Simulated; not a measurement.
# TiPt (Pm-3m): a soft mode frozen in, part 2 of 3

Aim: this structure of TiPt (Pm-3m) is to be tested for unstable modes, and one is followed downhill.

DFT PBEsol, scalar-relativistic, plane waves, PAW; PAW set soft_1.

So far, highest frequency on the path or at a solved wavevector (cm⁻¹): step 2 (the dispersion) 246. Also lowest frequency on the path (cm⁻¹): step 2 -109.

## (5) Energy along the mode, all amplitudes (two of the runs are shown above)

An imaginary frequency means negative curvature, so the energy should fall and then rise again as anharmonic terms take over.

Numbers from this step:

| Quantity | Value |
| --- | --- |
| depth at the lowest point sampled | 34.04 meV/atom |
| largest atomic shift at that point | 0.22 Å |

The energy from the parent by largest atomic shift:

```
largest atomic shift (Å)  energy from the parent (meV/atom)
                   0.000                                  0
                   0.040                              -3.67
                   0.080                              -13.1
                   0.140                              -29.8
                   0.220                              -34.0
                   0.320                               39.2
```

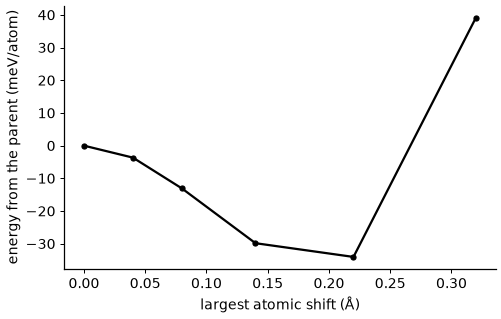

Energy from the parent, plotted against largest atomic shift.

Displacement at unit largest shift by atom:

| atom | x (Å) | y (Å) | z (Å) | size |
| --- | --- | --- | --- | --- |
| Ti1 | 0.00 | 0.83 | 0.00 | 0.83 |
| Ti2 | 0.00 | -0.83 | 0.00 | 0.83 |
| Pt3 | 0.00 | 0.00 | 1.00 | 1.00 |
| Pt4 | 0.00 | 0.00 | -1.00 | 1.00 |

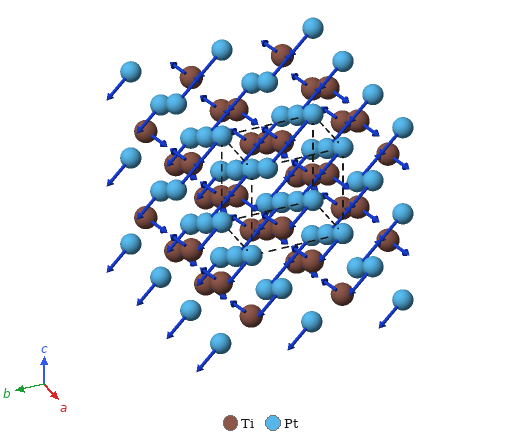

Displacement at unit largest shift as arrows, the longest 1 Å. 3×2×2 cells are drawn. Some periodic images of atoms are drawn too.

The lowest of the steps tried is at 0.22 Å, 34.0 meV/atom below the parent; the bottom of the well need not coincide with a step.

## (6) Relaxing from the distorted cell

Starting from the lowest point found, all atoms and the cell are let go, so that strain and other modes of the same symmetry can join in.

File input.yaml:

```yaml
crystal:
  lattice:
    - [-3.1398317154, 0.0, 0.0]
    - [0.0, -3.1398317154, -3.1398317154]
    - [0.0, -3.1398317154, 3.1398317154]
  atoms:
    - { symbol: Ti, position: [0.5, -0.0289901641, 0.4710098359] }
    - { symbol: Ti, position: [0.5, 0.5289901641, 0.0289901641] }
    - { symbol: Pt, position: [0.0, 0.4649662753, 0.5350337247] }
    - { symbol: Pt, position: [0.0, 1.0350337247, 0.9649662753] }
kpoints:
  mp_grid: { grid: [14, 10, 10] }
hamiltonian:
  xc: pbesol
  pseudopotentials: { kind: paw, paw: { folder: soft_1 }, xc_functional: pbe }
scf:
  occupations: { method: methfessel_paxton, width: 0.2 }
output:
  forces: true
  stress: true
  eigenvalues: true
relax:
  adjacent_minimum: "off"
  f_tol: 0.002
  max_steps: 120
  cell: { stress_tol: 0.03 }
```

Launch:

```bash
> dft run input.yaml --threads 4 --pin off --max-ram 10240MiB --backend cpu --events-out ev --progress --plain --runs-dir out
```

Numbers of over 12 decimals in the logs are rounded to 6 here.

Log:

```text
[...]
Crystal: 4 atoms, lattice volume = 61.908 Å³
Basis set: ecut = 420 eV, 1243 PW (Γ), exchange–correlation on 48×60×60 points (8 copies of the dense FFT grid, shifted against one another)
Bands: 36, of which v1, the nominal top of the filled ones, is band 30 counted from 1 (29 counted from 0)
Symmetry: 8 space group operations
[...]
k-points: 248 of 1400
[...]
SCF iter   1: F=—  HF=-29734.803585 eV  |F-HF|=—  |Δ(HF+E_count)|=         —  Δρ=3.59e-1  dr2=1.46e2  ethr=3.10e-3  ⟨swp⟩=3.1  Hψ=26395  notcnv=0
[...]
SCF iter   9: F=-29721.853051 eV  HF=-29721.853051 eV  |F-HF|=5.02e-8  |Δ(HF+E_count)|=   5.99e-8  S|Δr|=    0.00e0  Δρ=8.28e-6  dr2=6.04e-8  ethr=1.67e-10  ⟨swp⟩=5.4  Hψ=32786  notcnv=0
SCF 1 converged in 9 iterations: F = -29721.853051 eV  dr2 = 6.04e-8
[...]
relax step   1: F+E_penalty+E_count = -29721.85305143 eV  Δ(F+E_penalty+E_count) = +0.000e0 eV  max|allowed force component| = 2.269e-1 eV/Å  Δτ_max = 0.0000 Å  P = -0.938 GPa  Ω = 61.908 Å³  (9 SCF iters, dr2 threshold 1.00e-7 eV, accepted)
Crystal: 4 atoms, lattice volume = 60.916 Å³
Basis set: ecut = 420 eV, 1185 PW (Γ), exchange–correlation on 48×60×60 points (8 copies of the dense FFT grid, shifted against one another)
[...]
SCF iter   6: F=-29722.055293 eV  HF=-29722.055294 eV  |F-HF|=3.98e-8  |Δ(HF+E_count)|=   3.02e-7  S|Δr|=    0.00e0  Δρ=1.54e-5  dr2=1.08e-7  ethr=6.67e-10  ⟨swp⟩=6.2  Hψ=39501  notcnv=0
the search or the solves at the SCF's close seem to have found levels that the self-consistency loop had missed (the run counts 2). By its estimate they hold under 1e-12 electrons; where the run keeps them, the occupations were computed again with them
SCF 2 converged in 6 iterations: F = -29722.055293 eV  dr2 = 1.08e-7
relax step   2: F+E_penalty+E_count = -29722.05529348 eV  Δ(F+E_penalty+E_count) = -2.022e-1 eV  max|allowed force component| = 2.171e-1 eV/Å  Δτ_max = 0.0166 Å  P = +0.590 GPa  Ω = 60.916 Å³  energy of the carried Pulay correction = +3.476e-4 eV  (6 SCF iters, dr2 threshold 4.00e-7 eV, accepted)
Crystal: 4 atoms, lattice volume = 59.964 Å³
Basis set: ecut = 420 eV, 1177 PW (Γ), exchange–correlation on 48×60×60 points (8 copies of the dense FFT grid, shifted against one another)
[...]
SCF iter   7: F=-29722.224438 eV  HF=-29722.224438 eV  |F-HF|=1.17e-8  |Δ(HF+E_count)|=   1.06e-7  S|Δr|=    0.00e0  Δρ=6.37e-6  dr2=2.68e-8  ethr=6.67e-10  ⟨swp⟩=6.1  Hψ=38424  notcnv=0
SCF 3 converged in 7 iterations: F = -29722.224438 eV  dr2 = 2.68e-8
relax step   3: F+E_penalty+E_count = -29722.22443806 eV  Δ(F+E_penalty+E_count) = -1.691e-1 eV  max|allowed force component| = 1.019e-1 eV/Å  Δτ_max = 0.0415 Å  P = +1.813 GPa  Ω = 59.964 Å³  energy of the carried Pulay correction = +6.866e-4 eV  (7 SCF iters, dr2 threshold 4.00e-7 eV, accepted)
[... from here on, the SCF cycles and remarks between the steps are left out ...]
relax step   4: F+E_penalty+E_count = -29722.20957076 eV  Δ(F+E_penalty+E_count) = +1.487e-2 eV  max|allowed force component| = 9.410e-2 eV/Å  Δτ_max = 0.0102 Å  P = +3.776 GPa  Ω = 59.727 Å³  energy of the carried Pulay correction = +7.717e-4 eV  (6 SCF iters, dr2 threshold 4.00e-7 eV, rejected (line search))
relax step   5: F+E_penalty+E_count = -29722.28072770 eV  Δ(F+E_penalty+E_count) = -5.629e-2 eV  max|allowed force component| = 1.711e-1 eV/Å  Δτ_max = 0.0161 Å  P = +0.414 GPa  Ω = 60.346 Å³  energy of the carried Pulay correction = +5.501e-4 eV  (10 SCF iters, accepted)
relax step   6: F+E_penalty+E_count = -29722.30387586 eV  Δ(F+E_penalty+E_count) = -2.315e-2 eV  max|allowed force component| = 1.564e-3 eV/Å  Δτ_max = 0.0127 Å  P = +0.770 GPa  Ω = 60.344 Å³  energy of the carried Pulay correction = +5.508e-4 eV  (5 SCF iters, dr2 threshold 4.00e-7 eV, accepted)
relax step   7: F+E_penalty+E_count = -29722.29322101 eV  Δ(F+E_penalty+E_count) = +1.065e-2 eV  max|allowed force component| = 1.433e-1 eV/Å  Δτ_max = 0.0164 Å  P = -2.650 GPa  Ω = 61.474 Å³  energy of the carried Pulay correction = +1.515e-4 eV  (6 SCF iters, dr2 threshold 4.00e-7 eV, rejected (line search))
relax step   8: F+E_penalty+E_count = -29722.30484900 eV  Δ(F+E_penalty+E_count) = -9.731e-4 eV  max|allowed force component| = 1.168e-2 eV/Å  Δτ_max = 0.0009 Å  P = +0.038 GPa  Ω = 60.578 Å³  energy of the carried Pulay correction = +4.676e-4 eV  (9 SCF iters, accepted)
relax step   9: F+E_penalty+E_count = -29722.30486424 eV  Δ(F+E_penalty+E_count) = -1.524e-5 eV  max|allowed force component| = 8.136e-4 eV/Å  Δτ_max = 0.0007 Å  P = +0.004 GPa  Ω = 60.583 Å³  energy of the carried Pulay correction = +4.657e-4 eV  (4 SCF iters, dr2 threshold 2.81e-8 eV, accepted)
relax step  10: F+E_penalty+E_count = -29722.30452745 eV  Δ(F+E_penalty+E_count) = +3.368e-4 eV  max|allowed force component| = 7.638e-4 eV/Å  Δτ_max = 0.0000 Å  P = +0.011 GPa  Ω = 60.583 Å³  stress off target by 4.60e-2 GPa  SCF on the basis re-selected at this cell (its energy is not comparable with the rows above)  (6 SCF iters)
relax step  11: F+E_penalty+E_count = -29722.30452837 eV  Δ(F+E_penalty+E_count) = -9.172e-7 eV  max|allowed force component| = 5.327e-4 eV/Å  Δτ_max = 0.0001 Å  P = -0.001 GPa  Ω = 60.586 Å³  energy of the carried Pulay correction = -1.100e-6 eV  (4 SCF iters, dr2 threshold 5.28e-9 eV, accepted)
[...]
SCF iter   5: F=-29722.304529 eV  HF=-29722.304529 eV  |F-HF|=1.09e-11  |Δ(HF+E_count)|=  2.18e-11  S|Δr|=    0.00e0  Δρ=4.28e-8  dr2=1.31e-12  ethr=1.00e-12  ⟨swp⟩=5.0  Hψ=33516  notcnv=0
SCF 12 converged in 5 iterations: F = -29722.304529 eV  dr2 = 1.31e-12
relax step  12: F+E_penalty+E_count = -29722.30452930 eV  Δ(F+E_penalty+E_count) = -9.331e-7 eV  max|allowed force component| = 5.333e-4 eV/Å  Δτ_max = 0.0000 Å  P = -0.001 GPa  Ω = 60.586 Å³  stress off target by 2.04e-3 GPa  SCF on the basis re-selected at this cell (its energy is not comparable with the rows above)  (5 SCF iters)
basis re-selected at this cell: Δ(F+E_penalty+E_count) = -9.331e-7 eV, ΔP = -0.000 GPa vs the last step (what re-selecting the basis moved, of the pressure what is left beyond the Pulay correction that the steps carried, after the strain that the cell walked since its last selection, with what the two solves' SCF thresholds leave and, on support functions, any second-order correction that the steps lacked; it is no m [...]
SCF converged after 5 iterations
[...]
Free energy (F): -29722.304529 eV
[...]
Internal energy: -29722.308403 eV  (E = F + TS)
E sigma→0 (E₀):  -29722.305498 eV
Entropy (-TS):   0.003874 eV (0.969 meV/atom)
Fermi energy:    19.618017 eV
[...]
--- Forces (eV/Å), atoms counted from 1 ---
  atom   1  Ti     0.00000000    -0.00053330     0.00000000
  atom   2  Ti    -0.00000000     0.00053330     0.00000000
  atom   3  Pt     0.00000000     0.00000000    -0.00017333
  atom   4  Pt    -0.00000000    -0.00000000     0.00017333
  max |Σ_I F_I| component: 1.08e-19 eV/Å
--- Stress (GPa, compression-positive) ---
        0.000809      -0.000000      -0.000000
       -0.000000      -0.002044      -0.000000
       -0.000000      -0.000000      -0.001424
  P = ⅓ Tr σ = -0.0009 GPa (-0.009 kbar)
--- Band table (eV; the first three rows and the last of 248) ---
  k-point 0: bands = [... 26 lower, 17.3581, 17.4466, 18.7731, 18.9702, 19.3973, 19.5808, 20.4011, 21.3176, ... 2 higher]
  k-point 1: bands = [... 26 lower, 17.2702, 17.3719, 18.7785, 19.0898, 19.3471, 19.5496, 20.4108, 21.4290, ... 2 higher]
  k-point 2: bands = [... 26 lower, 17.1858, 17.4243, 18.6190, 19.2339, 19.4081, 19.5218, 20.4301, 21.6219, ... 2 higher]
  k-point 247: bands = [... 26 lower, 19.8866, 19.9525, 20.1862, 20.2617, 20.3105, 20.8857, 20.9107, 21.0846, ... 2 higher]
--- Relaxed structure (10 steps of the walk, 8 accepted, 2 SCFs on fresh bases) ---
  F+E_penalty+E_count = -29722.30452930 eV   max|allowed force component| = 5.333e-4 eV/Å   (the final SCF, on the basis selected at the relaxed cell)
  cell:  # Å, volume = 60.5856 Å³
    - [-2.757074, 0.0, 0.0]
    - [0.0, -3.271894, -3.358085]
    - [0.0, -3.271894, 3.358085]
  atoms:
    - { symbol: Ti, position: [0.5, -0.034153, 0.465847] }
    - { symbol: Ti, position: [0.5, 0.534153, 0.034153] }
    - { symbol: Pt, position: [0, 0.460659, 0.539341] }
    - { symbol: Pt, position: [0, 1.039341, 0.960659] }
```

It took 82 s on 4 threads of Arm Neoverse V2, shared host; peak memory 0.7 GiB.

Relaxation path:

```
step  energy less that of the first step (eV)  largest force component (eV/Å)  pressure (GPa)  volume (Å³)
   1                                   0.0000                          0.2269           -0.94        61.91
   2                                  -0.2022                          0.2171            0.59        60.92
   3                                  -0.3714                          0.1019            1.81        59.96
   4                                  -0.3565                          0.0941            3.78        59.73
   5                                  -0.4277                          0.1711            0.41        60.35
   6                                  -0.4508                          0.0016            0.77        60.34
   7                                  -0.4402                          0.1433           -2.65        61.47
   8                                  -0.4518                          0.0117            0.04        60.58
   9                                  -0.4518                          0.0008            0.00        60.58
 10*                                  -0.4515                          0.0008            0.01        60.58
  11                                  -0.4515                          0.0005            0.00        60.59
 12*                                  -0.4515                          0.0005            0.00        60.59
```

Relaxation steps marked * repeat the geometry before them on a plane-wave basis chosen anew for their cell, so energy and pressure can jump there. Relaxation steps 4, 7 were tried and not accepted.

Forces are held to the 8 operations that the run works with; a distortion that breaks them can't arise in this run.

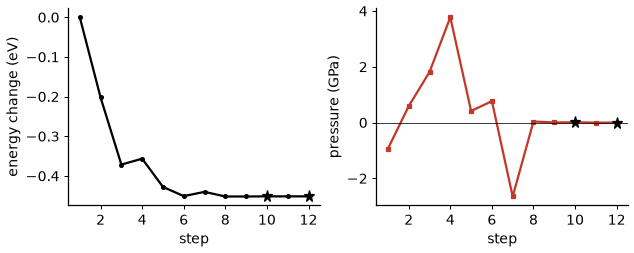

Energy and pressure along the relaxation. Stars mark steps on a basis chosen anew.

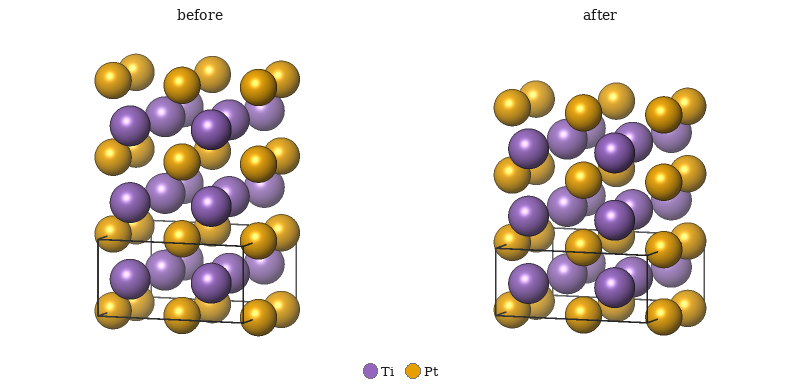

Before and after, at one scale.

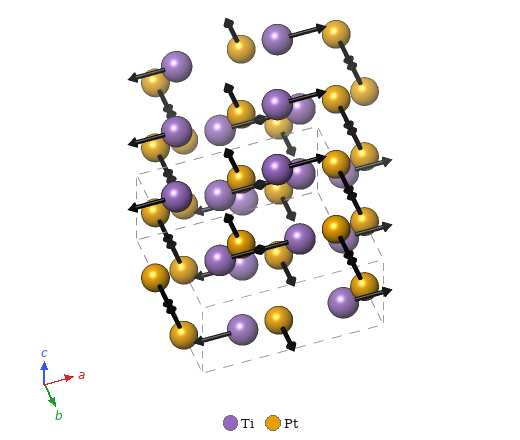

Displacements in the relaxation, exaggerated, measured against the changing cell; the longest in the cell stands for 0.03 Å. 1×1×3 conventional cells are drawn. Some periodic images of atoms are drawn too.

```
     cell as run  before  after   change
           a (Å)   3.140  2.757  -12.2 %
           b (Å)   4.440  4.688   +5.6 %
           c (Å)   4.440  4.688   +5.6 %
           α (°)   90.00  91.49   +1.7 %
volume (Å³/atom)   15.48  15.15   -2.1 %
```

The atoms that moved most (Å, as changes of fractional coordinates times the final cell):

```csv
atom,dx,dy,dz,length
Ti1,0.000,0.034,0.000,0.034
Ti2,0.000,-0.034,0.000,0.034
Pt4,0.000,0.000,-0.029,0.029
Pt3,0.000,0.000,0.029,0.029
```

Final coordinates:

```cif
data_structure
_symmetry_space_group_name_H-M 'P 1'
_symmetry_Int_Tables_number 1
_cell_length_a 2.7571
_cell_length_b 4.6885
_cell_length_c 4.6885
_cell_angle_alpha 91.490
_cell_angle_beta 90.000
_cell_angle_gamma 90.000
_cell_volume 60.59
loop_
_atom_site_label
_atom_site_type_symbol
_atom_site_fract_x
_atom_site_fract_y
_atom_site_fract_z
_atom_site_occupancy
Ti1 Ti 0.50000 0.96585 0.46585 1
Ti2 Ti 0.50000 0.53415 0.03415 1
Pt3 Pt 0.00000 0.46066 0.53934 1
Pt4 Pt 0.00000 0.03934 0.96066 1
```

Numbers from this step:

```yaml
pressure: -8.86e-4 GPa
volume_per_atom: 15.15 Å³
```

The distorted start has space group Cmmm; the relaxation ends in Cmmm.

## (7) The new phase in its own primitive cell

The relaxed structure is symmetrised, reduced to its primitive cell and relaxed tightly, as its phonons need.

input.yaml, the sections that differ from step 6:

```yaml
crystal:
  lattice:
    - [3.2718941667, -3.3580852885, 0.0]
    - [3.2718941667, 3.3580852885, 0.0]
    - [0.0, 0.0, 2.7570737452]
  atoms:
    - { symbol: Ti, position: [0.2158470015, 0.2158470015, 0.5] }
    - { symbol: Ti, position: [0.7841529985, 0.7841529985, 0.5] }
    - { symbol: Pt, position: [0.2893408855, 0.7106591145, 0.0] }
    - { symbol: Pt, position: [0.7106591145, 0.2893408855, 0.0] }
kpoints:
  mp_grid: { grid: [10, 10, 16] }
relax:
  adjacent_minimum: "off"
  f_tol: 0.001
  max_steps: 60
  cell: { stress_tol: 0.01 }
# hamiltonian, scf, output: as in step 6
```

Log:

```text
[...]
Crystal: 4 atoms, lattice volume = 60.586 Å³
Basis set: ecut = 420 eV, 1169 PW (Γ), exchange–correlation on 64×64×40 points (8 copies of the dense FFT grid, shifted against one another)
Bands: 36, of which v1, the nominal top of the filled ones, is band 30 counted from 1 (29 counted from 0)
Symmetry: 8 space group operations
[...]
k-points: 279 of 1600
[...]
--- Relaxed structure (3 steps of the walk, 3 accepted, 1 SCFs on fresh bases) ---
[...]
cell:  # Å, volume = 60.5884 Å³
    - [3.271943, -3.357509, 0]
    - [3.271943, 3.357509, 0]
    - [0, 0, 2.757635]
  atoms:
    - { symbol: Ti, position: [0.215903, 0.215903, 0.5] }
    - { symbol: Ti, position: [0.784097, 0.784097, 0.5] }
    - { symbol: Pt, position: [0.289334, 0.710666, 0] }
    - { symbol: Pt, position: [0.710666, 0.289334, 0] }
[key lines of the parts left out:]
SCF converged after 5 iterations
Free energy (F): -29722.304009 eV
Fermi energy:    19.614960 eV
P = ⅓ Tr σ = -0.0017 GPa (-0.017 kbar)
```

Wall time 28 s (4 threads); peak memory 0.73 GiB.

Little changed from the start: no atom moved by 0.005 Å and no cell edge by 0.1 %.

Numbers from this step:

- pressure: -0.001749 GPa

The largest force component left is 0.17 meV/Å and the pressure is -0.002 GPa, within the tolerances set. The cell now holds 15.15 Å³/atom.

(Part 2 of 3 ends here.)

[Logs are printed without paths, hosts, clocks, repeated set-up lines and the standing remarks that a program may print on its own settings, such as how far it seeks lower states.]

[Hosts, paths, dates, database ids (printed as entryN), source tags and the programs' standing remarks are cut or masked in the printed files.]
